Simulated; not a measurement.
# InHg: crystal structure

InHg, trigonal, space group R3̄m (No. 166); a = 3.561 Å and c = 12.826 Å. Cell and atoms were relaxed with LDA.

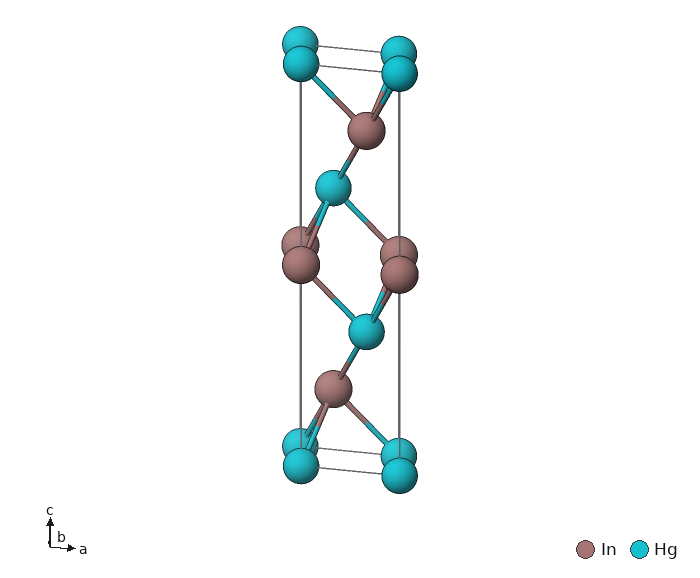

The frame is the conventional cell.

Each In has six Hg neighbours, 2.97 Å away. Each Hg has six In neighbours, 2.97 Å away.

With 3 formula units in a cell of 140.9 Å³ the density is 11.15 g/cm³. The run says nothing on whether this crystal structure is the stable one.

The run (cell relaxation, LDA, InHg, 2 atoms, k-mesh 13×13×13, cutoff 420 eV) took 20 s on 1 thread of Intel Xeon Platinum 8488C (Sapphire Rapids), shared host.
